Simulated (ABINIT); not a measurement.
# In2S3 (R-3c): one start, several treatments of the self-energy, part 2 of 2

Wanted: the gap of In2S3 (R-3c) under several approximations, with cost.

ABINIT 10.8.3; PBEsol and many-body steps on it, plane waves. Known limits of the many-body steps: not at the basis limit; exchange with frozen shells missing; mesh may overstate the screening; no spin-orbit coupling; coarse k mesh.

So far. Step 5 (G0W0, Hybertsen-Louie plasmon pole): Against G0W0 in ABINIT (2×2×2 mesh, 346 bands, screening to 152.4 eV, Godby-Needs plasmon pole), the gap moves by +0.009 eV. Step 6 (G0W0, von der Linden-Horsch plasmon pole): Against G0W0 in ABINIT (2×2×2 mesh, 346 bands, screening to 152.4 eV, Godby-Needs plasmon pole), the gap moves by −0.006 eV.

## Step 7: G0W0, Engel-Farid plasmon pole

Level of this step: G0W0 on PBEsol, plane waves, norm-conserving pseudopotentials (ABINIT).

Input file run.abi:

```
acell 3*1.0 Angstrom
rprim 
  3.280500000020 1.893997558088 5.856666666700
  -3.280500000020 1.893997558088 5.856666666700
  0.000000000000 -3.787995116177 5.856666666700
ntypat 2
znucl 49 16
natom 10
typat 1 1 1 1 2 2 2 2 2 2
xred 
  0.355000000000 0.355000000000 0.355000000000
  0.145000000000 0.145000000000 0.145000000000
  0.645000000000 0.645000000000 0.645000000000
  0.855000000000 0.855000000000 0.855000000000
  0.560000000000 0.940000000000 0.250000000000
  0.250000000000 0.560000000000 0.940000000000
  0.940000000000 0.250000000000 0.560000000000
  0.440000000000 0.060000000000 0.750000000000
  0.750000000000 0.440000000000 0.060000000000
  0.060000000000 0.750000000000 0.440000000000
pp_dirpath "pseudos"
pseudos "In.upf, S.upf"
ecut 31
ngkpt 2 2 2
nshiftk 1
shiftk 0 0 0
kptopt 1
chksymbreak 0
istwfk *1
occopt 1
irdwfk 1
optdriver 4
nband 346
gwcalctyp 0
ecutsigx 31
symsigma 1
nkptgw 2
kptgw 
  0.5000000000 0.0000000000 0.0000000000
  0.0000000000 0.0000000000 0.0000000000
bdgw 
  43 46
  43 46
ecuteps 5.6
irdscr 1
ppmodel 4
indata_prefix "in"
outdata_prefix "out"
tmpdata_prefix "tmp"
```

The run is started by

```bash
OMP_NUM_THREADS=1 mpirun -n 8 abinit run.abi > log
```

Numbers of over 12 decimals in the logs are rounded to 6 here.

What it wrote:

```text
.Version 10.8.3 of ABINIT. v10.8.2 released Aug 2026.

 Symmetries : space group R-3 c (#167); Bravais hR (rhombohedral)
[... echo of the input left out ...]
== DATASET  1 ==================================================================
-   mpi_nproc: 8, omp_nthreads: 1 (-1 if OMP is not activated)

--- !DatasetInfo
iteration_state: {dtset: 1, }
dimensions: {natom: 10, nkpt: 4, mband: 346, nsppol: 1, nspinor: 1, nspden: 1, mpw: 12219, }
cutoff_energies: {ecut:  31.0, pawecutdg:  -1.0, }
[...]
Band     E0 <VxcDFT>   SigX SigC(E0)      Z dSigC/dE  Sig(E)    E-E0       E
[...]
45   4.783 -12.975  -9.150  -3.691   0.807  -0.239 -12.867   0.109   4.892
       46   6.558 -12.534  -9.099  -3.288   0.796  -0.257 -12.417   0.117   6.675

== END DATASET(S) ==============================================================
================================================================================

 -outvars: echo values of variables after computation  --------
           etotal      0.0000000000E+00
            nband         346
             nkpt           4
          spgroup         167
 [... the other variables as echoed above ...]

 Calculation completed.
```

Elapsed: 29 s, on 8 MPI ranks of AMD EPYC 9R45, shared host; peak memory 4.7 GiB; 3.8 min of CPU time.

Numbers from this step:

```yaml
g0w0_gap_on_the_points_computed: 1.002 eV
starting_gap_on_the_mesh: 0.6106 eV
k_of_the_valence_top: 0.5, 0, 0
k_of_the_conduction_bottom: 0, 0, 0
least_direct_g0w0_gap_on_the_computed_points: 1.144 eV
```

Against G0W0 in ABINIT (2×2×2 mesh, 346 bands, screening to 152.4 eV, Godby-Needs plasmon pole), the gap moves by −0.078 eV.

## Step 8: One-shot SEX

This step: one-shot SEX on PBEsol, plane waves, norm-conserving pseudopotentials.

Changes to run.abi since step 7:

```diff
@@ -33,3 +33,3 @@
 nband 346
-gwcalctyp 0
+gwcalctyp 6
 ecutsigx 31
@@ -45,3 +45,2 @@
 irdscr 1
-ppmodel 4
 indata_prefix "in"
```

What it wrote:

```text
.Version 10.8.3 of ABINIT. v10.8.2 released Aug 2026.

 Symmetries : space group R-3 c (#167); Bravais hR (rhombohedral)
[... echo of the input left out ...]
== DATASET  1 ==================================================================
-   mpi_nproc: 8, omp_nthreads: 1 (-1 if OMP is not activated)

--- !DatasetInfo
iteration_state: {dtset: 1, }
dimensions: {natom: 10, nkpt: 4, mband: 346, nsppol: 1, nspinor: 1, nspden: 1, mpw: 12219, }
cutoff_energies: {ecut:  31.0, pawecutdg:  -1.0, }
[...]
Band     E0 <VxcDFT>   SigX SigC(E0)      Z dSigC/dE  Sig(E)    E-E0       E
[...]
45   4.783 -12.975  -9.150   4.731   1.000   0.000  -4.419   8.556  13.339
       46   6.558 -12.534  -9.099   5.192   1.000   0.000  -3.907   8.627  15.185

== END DATASET(S) ==============================================================
================================================================================

 -outvars: echo values of variables after computation  --------
           etotal      0.0000000000E+00
            nband         346
             nkpt           4
          spgroup         167
 [... the other variables as echoed above ...]

 Calculation completed.
```

The job ended after 4.5 s (8 MPI ranks; peak memory 3 GiB; 35 s of CPU time).

This step gave:

| Quantity | Value |
| --- | --- |
| quasiparticle gap on the points computed | 0.593 eV |
| starting gap on the mesh | 0.6106 eV |
| k of the valence top | 0.5, 0, 0 |
| k of the conduction bottom | 0, 0, 0 |
| least direct quasiparticle gap on the computed points | 0.7410 eV |

Against G0W0 in ABINIT (2×2×2 mesh, 346 bands, screening to 152.4 eV, Godby-Needs plasmon pole), the gap moves by −0.487 eV.

## Step 9: One-shot COHSEX

This step: one-shot COHSEX on PBEsol, plane waves, norm-conserving pseudopotentials.

Changes to run.abi since step 8:

```diff
@@ -33,3 +33,3 @@
 nband 346
-gwcalctyp 6
+gwcalctyp 7
 ecutsigx 31
```

What it wrote:

```text
.Version 10.8.3 of ABINIT. v10.8.2 released Aug 2026.

 Symmetries : space group R-3 c (#167); Bravais hR (rhombohedral)
[... echo of the input left out ...]
== DATASET  1 ==================================================================
-   mpi_nproc: 8, omp_nthreads: 1 (-1 if OMP is not activated)

--- !DatasetInfo
iteration_state: {dtset: 1, }
dimensions: {natom: 10, nkpt: 4, mband: 346, nsppol: 1, nspinor: 1, nspden: 1, mpw: 12219, }
cutoff_energies: {ecut:  31.0, pawecutdg:  -1.0, }
[...]
Band     E0 <VxcDFT>   SigX SigC(E0)      Z dSigC/dE  Sig(E)    E-E0       E
[...]
45   4.783 -12.975  -9.150  -5.489   1.000   0.000 -14.639  -1.664   3.119
       46   6.558 -12.534  -9.099  -5.098   1.000   0.000 -14.197  -1.663   4.895

== END DATASET(S) ==============================================================
================================================================================

 -outvars: echo values of variables after computation  --------
           etotal      0.0000000000E+00
            nband         346
             nkpt           4
          spgroup         167
 [... the other variables as echoed above ...]

 Calculation completed.
```

The job ended after 4.6 s (8 MPI ranks; peak memory 3 GiB).

Numbers from this step:

```
quasiparticle gap on the points computed              : 1.432 eV
starting gap on the mesh                              : 0.6106 eV
k of the valence top                                  : 0.5, 0, 0
k of the conduction bottom                            : 0, 0, 0
least direct quasiparticle gap on the computed points : 1.579 eV
```

Against G0W0 in ABINIT (2×2×2 mesh, 346 bands, screening to 152.4 eV, Godby-Needs plasmon pole), the gap moves by +0.352 eV.

## Step 10: One-shot Hartree-Fock

This step: one-shot Hartree-Fock on PBEsol, plane waves, norm-conserving pseudopotentials.

Changes to run.abi since step 9:

```diff
@@ -32,4 +32,4 @@
 optdriver 4
-nband 346
-gwcalctyp 7
+nband 48
+gwcalctyp 5
 ecutsigx 31
@@ -43,4 +43,4 @@
   43 46
-ecuteps 5.6
-irdscr 1
+ixc_sigma 40
+fftgw 31
 indata_prefix "in"
```

What it wrote:

```text
.Version 10.8.3 of ABINIT. v10.8.2 released Aug 2026.

 Symmetries : space group R-3 c (#167); Bravais hR (rhombohedral)
[... echo of the input left out ...]
== DATASET  1 ==================================================================
-   mpi_nproc: 8, omp_nthreads: 1 (-1 if OMP is not activated)

--- !DatasetInfo
iteration_state: {dtset: 1, }
dimensions: {natom: 10, nkpt: 4, mband: 48, nsppol: 1, nspinor: 1, nspden: 1, mpw: 12219, }
cutoff_energies: {ecut:  31.0, pawecutdg:  -1.0, }
[...]
Band     E0 <VxcDFT>   SigX SigC(E0)      Z dSigC/dE  Sig(E)    E-E0       E
[...]
45   4.783 -12.975  -9.150   0.000   1.000   0.000  -9.150   3.825   8.608
       46   6.558 -12.534  -9.099   0.000   1.000   0.000  -9.099   3.435   9.993

== END DATASET(S) ==============================================================
================================================================================

 -outvars: echo values of variables after computation  --------
           etotal      0.0000000000E+00
            nband          48
             nkpt           4
          spgroup         167
 [... the other variables as echoed above ...]

 Calculation completed.
```

The job ended after 3.5 s (8 MPI ranks; peak memory 2.5 GiB).

This step gave:

```yaml
quasiparticle_gap_on_the_points_computed: 6.668 eV
starting_gap_on_the_mesh: 0.6106 eV
k_of_the_valence_top: 0.5, 0, 0
k_of_the_conduction_bottom: 0, 0, 0
least_direct_quasiparticle_gap_on_the_computed_points: 6.879 eV
```

Against G0W0 in ABINIT (2×2×2 mesh, 346 bands, screening to 152.4 eV, Godby-Needs plasmon pole), the gap moves by +5.588 eV.

## Step 11: The runs together

Times are wall times on 8 MPI ranks of AMD EPYC 9R45, shared host, good to a factor of about two. A run's time includes the screening step that it read.

| run | mesh | bands | screening cutoff (eV) | DFT gap (eV) | gap on the mesh (eV) | direct (eV) | ε∞ used | time |
| --- | --- | --- | --- | --- | --- | --- | --- | --- |
| G0W0, Godby-Needs plasmon pole | 2×2×2 | 346 | 152.4 | 0.611 | 1.080 | 1.214 | 41.70 | 3.3 min |
| G0W0, Hybertsen-Louie plasmon pole | 2×2×2 | 346 | 152.4 | 0.611 | 1.089 | 1.222 | 41.70 | 3.3 min |
| G0W0, von der Linden-Horsch plasmon pole | 2×2×2 | 346 | 152.4 | 0.611 | 1.074 | 1.223 | 41.70 | 2.9 min |
| G0W0, Engel-Farid plasmon pole | 2×2×2 | 346 | 152.4 | 0.611 | 1.002 | 1.144 | 41.70 | 3 min |
| one-shot SEX | 2×2×2 | 346 | 152.4 | 0.611 | 0.593 | 0.741 | 41.70 | 2.6 min |
| one-shot COHSEX | 2×2×2 | 346 | 152.4 | 0.611 | 1.432 | 1.579 | 41.70 | 2.6 min |
| one-shot Hartree-Fock | 2×2×2 | - | - | 0.611 | 6.668 | 6.879 | - | 3.5 s |

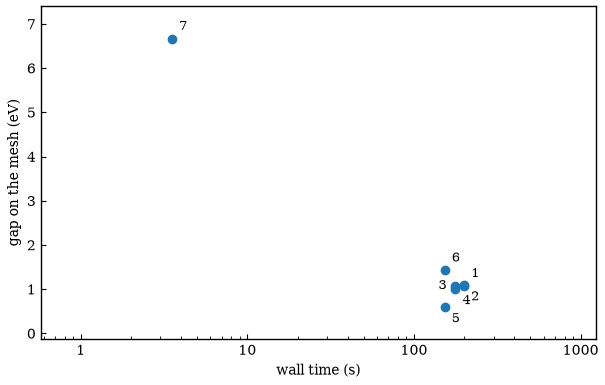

Result against wall time. Points are numbered: 1 G0W0, Godby-Needs plasmon ; 2 G0W0, Hybertsen-Louie plas; 3 G0W0, von der Linden-Horsc; 4 G0W0, Engel-Farid plasmon ; 5 one-shot SEX; 6 one-shot COHSEX; 7 one-shot Hartree-Fock.

## Step 12: Summary of results

| Quantity | Value |
| --- | --- |
| G0W0, Godby-Needs plasmon pole | 1.080 eV |
| G0W0, Hybertsen-Louie plasmon pole | 1.089 eV |
| G0W0, von der Linden-Horsch plasmon pole | 1.074 eV |
| G0W0, Engel-Farid plasmon pole | 1.002 eV |
| one-shot SEX | 0.593 eV |
| one-shot COHSEX | 1.432 eV |
| one-shot Hartree-Fock | 6.668 eV |
| known limits | not at the basis limit; exchange with frozen shells missing; mesh may overstate the screening; no spin-orbit coupling; coarse k mesh |

In words: G0W0, Hybertsen-Louie plasmon pole: +0.009 eV against G0W0, Godby-Needs plasmon pole. G0W0, von der Linden-Horsch plasmon pole: −0.006 eV against G0W0, Godby-Needs plasmon pole. G0W0, Engel-Farid plasmon pole: −0.078 eV against G0W0, Godby-Needs plasmon pole. One-shot SEX: −0.487 eV against G0W0, Godby-Needs plasmon pole. One-shot COHSEX: +0.352 eV against G0W0, Godby-Needs plasmon pole. One-shot Hartree-Fock: +5.588 eV against G0W0, Godby-Needs plasmon pole. Bare exchange alone opens the gap to 6.67 eV; against G0W0, correlation takes back 5.59 eV. Static COHSEX lies above G0W0: it lacks the factor Z and overstates the Coulomb hole of the filled states. Bands and cutoff are finite, so the gap is not at the basis limit. The miss can reach some tenths of an eV and take either sign; the mesh is an error of its own. In the G0W0 runs levels were corrected at 2 k points alone, so a gap called «on the mesh» is the least over those, and an edge elsewhere would be missed. The 2×2×2 mesh is coarse for this cell, which bears on the long-range parts of exchange and screening. The norm-conserving file of at least one element keeps a d shell over frozen s and p shells of the same row. Exchange with those shells is missing from the self-energy, an error of 0.3 to 0.9 eV in cases checked, whose sign depends on which edge lies on those atoms. For the PBEsol start: The RPA ε∞ on this mesh reaches over 25; with a narrow direct gap a coarse mesh can overstate it, and the correction is then too small. The many-body steps are scalar-relativistic: spin-orbit coupling is not in them.

[Paths, hosts, dates, memory and timing lines, banners, echoed tables and standing remarks are left out of the program output.]

[Logs are printed without paths, hosts, clocks, repeated set-up lines and the standing remarks that a program may print on its own settings, such as how far it seeks lower states.]

[Runs of the session that timed out or met a known fault of the program may be left out.]

[Hosts, paths, dates, database ids (printed as entryN), source tags and the programs' standing remarks are cut or masked in the printed files.]

[G0W0 gaps are taken among the corrected bands and points alone; a level outside them can change the order at an edge.]

[Where the unnamed code stands beside ABINIT at settings called matched, ABINIT's density can come from a denser mesh and the files from another edition; pairs whose starting gaps differed by over 0.03 eV were left out, so agreement reads better than it is.]
